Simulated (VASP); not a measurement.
# The band structure of KI, by element

KI in the cubic space group Pm3̄m, with a = 4.291 Å. An LDA calculation with spin–orbit coupling by VASP (6 × 6 × 6 k-points). The size of the dots shows how much of each state lies on each element, as shares of the weight projected on atoms.

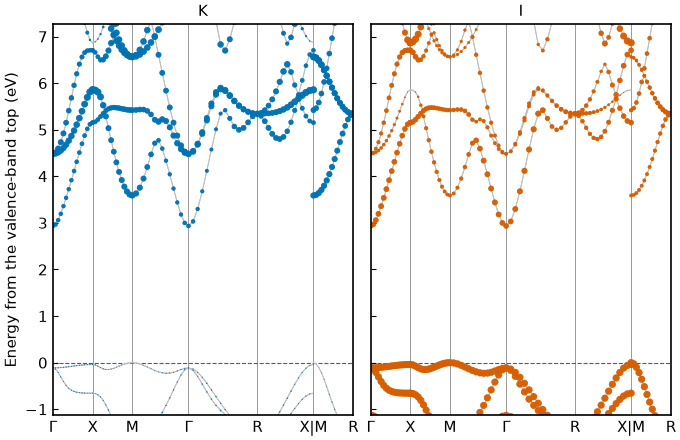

At the valence-band top, at M, nearly all of the weight lies on I. At the conduction-band bottom, at Γ, 60 % of the weight lies on I and 40 % on K. On the lines shown, the highest filled state is at M, the lowest empty one at Γ. The gap between them is 2.93 eV and indirect; the smallest vertical gap is 3.05 eV, at Γ. Gaps from LDA tend to fall short of measured ones, often by a third or more. KI normally takes another structure (Fm3̄m).

The run (VASP, SCF and bands, LDA, spin-orbit, KI, 2 atoms, k-mesh 6×6×6, cutoff 400 eV) took 38 s on 4 MPI ranks of Intel Xeon Platinum 8488C (Sapphire Rapids), shared host.
